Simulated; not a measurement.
# F on the O site in HfO₂: how the atoms around it move

F on the O site in HfO₂, a crystal with space group P2₁/c: charge state −1, in a supercell of 96 atoms. The atoms were relaxed with r²SCAN.

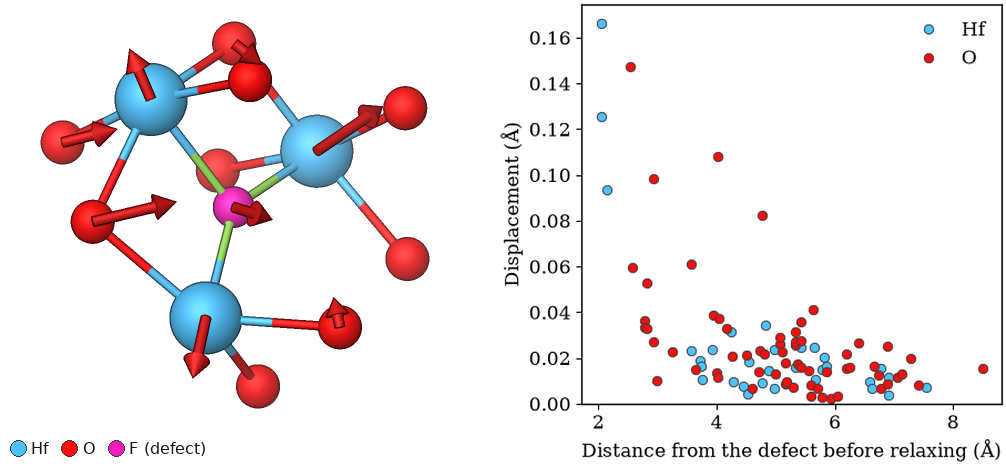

Left: the surroundings of the defect before relaxing, with arrows 9 times as long as the displacements. Right: how far each other atom moves.

The nearest neighbours of the F atom are three Hf. Their distance from it grows from 2.08 to 2.21 Å on average. The largest displacement of another atom is 0.17 Å; beyond 5.1 Å, half the shortest distance between a defect and its periodic image, no atom moves by more than 0.05 Å.

Cost of the run (relaxation of atoms, r2SCAN, Hf32O63F, 96 atoms, charge -1, k-mesh 1×1×1, cutoff 500 eV): 16 s of wall time on 1 × NVIDIA GB200 (shared by up to 2 runs) with 32 threads of Arm Neoverse V2, shared host.
